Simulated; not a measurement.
The system is K2NiF4, space group I4/mmm.

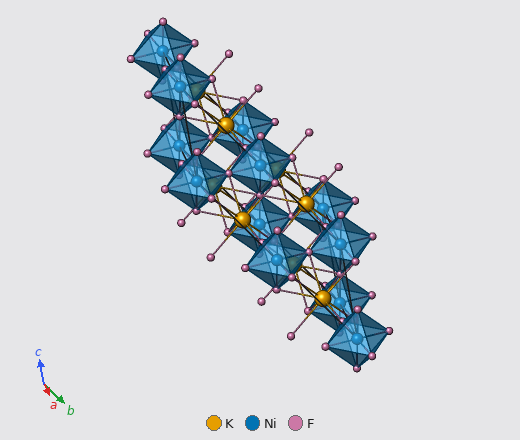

The structure (potassium orange, nickel blue, fluorine pink). Some periodic images of atoms are drawn too.

```
K Ni F
1.0
    -2.00300    2.00300    6.53800
     4.00600   -4.00600   13.07600
     2.00300    2.00300   -6.53800
K Ni F
4 2 8
Direct
  0.35200 0.17600 0.00000
  0.35200 0.67600 0.00000
  0.64800 0.32400 0.00000
  0.64800 0.82400 0.00000
  0.00000 0.00000 0.00000
  0.00000 0.50000 0.00000
  0.15100 0.07550 0.00000
  0.15100 0.57550 0.00000
  0.84900 0.42450 0.00000
  0.84900 0.92450 0.00000
  0.00000 0.25000 0.50000
  0.00000 0.75000 0.50000
  0.50000 0.00000 0.50000
  0.50000 0.50000 0.50000
```

Method: LDA with U = 6 eV on Ni d; plane-wave spin-polarised DFT, collinear, default PAW files, self-consistent single point. Run with cutoff 420 eV, 10×5×10 k-mesh, Fermi-Dirac occupations, smearing width 0.1 eV, search for lower states off, initial order antiferro q=(0,1/2,0) +-, supercell matrix ([1, 0, 0], [0, 2, 0], [0, 0, 1]), start orbitals matrices of the lowest run so far, PAW set soft 2, starting moments on Ni, summing to 0 μB. Functional: LDA with U = 6 eV on Ni d. The cell is a database entry; whether it is the phase that this substance takes at low temperature was not checked, so the results belong to this structure alone. The program's own search for lower states was off in the run that this rests on.

Q: What does the calculation give for the site moment?

Opposed moments of equal size cancel, so the cell has no net moment. Symmetry leaves 5 kinds of site among the 14 atoms, and equivalent atoms carry values of equal size. Of the site moment by atom, the largest in size is 1.71 μB, on Ni5.

Site moment by atom:

```csv
atom,site moment (μB)
K1,0.00
K2,0.00
K3,0.00
K4,0.00
Ni5,1.71
Ni6,-1.71
F7,0.03
F8,-0.03
F9,-0.03
F10,0.03
F11,0.00
F12,0.00
F13,0.05
F14,-0.05
```

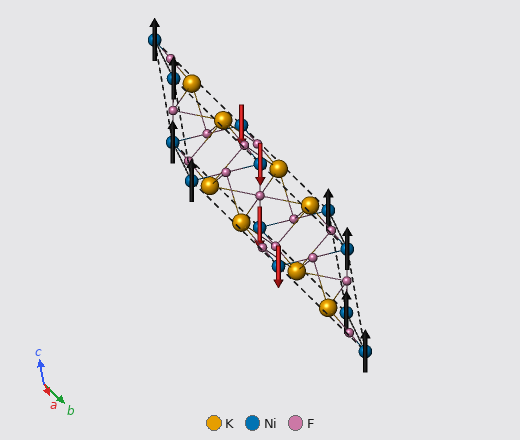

Site moment as arrows, the longest 1.71 μB. Up and down stand for the sign. Arrows give size and sign along the axis of quantisation, drawn up and down the page. The two directions have two colours.

Run time: 51 s on 4 threads of Arm Neoverse V2, shared host (SCF, LDA+U, spin-polarised, K2NiF4, 14 atoms, k-mesh 10×5×10, cutoff 420 eV).

[Logs and program files are shortened in this print: banners, set-up blocks, solver, clock and traceback lines can be left out without a mark of their own.]

[Logs are printed without paths, hosts, clocks, repeated set-up lines and the standing remarks that a program may print on its own settings, such as how far it seeks lower states.]

[Hosts, paths, dates, database ids (printed as entryN), source tags and the programs' standing remarks are cut or masked in the printed files.]

[Where a cell is said to come from a database of computed structures, the database is the Materials Project.]
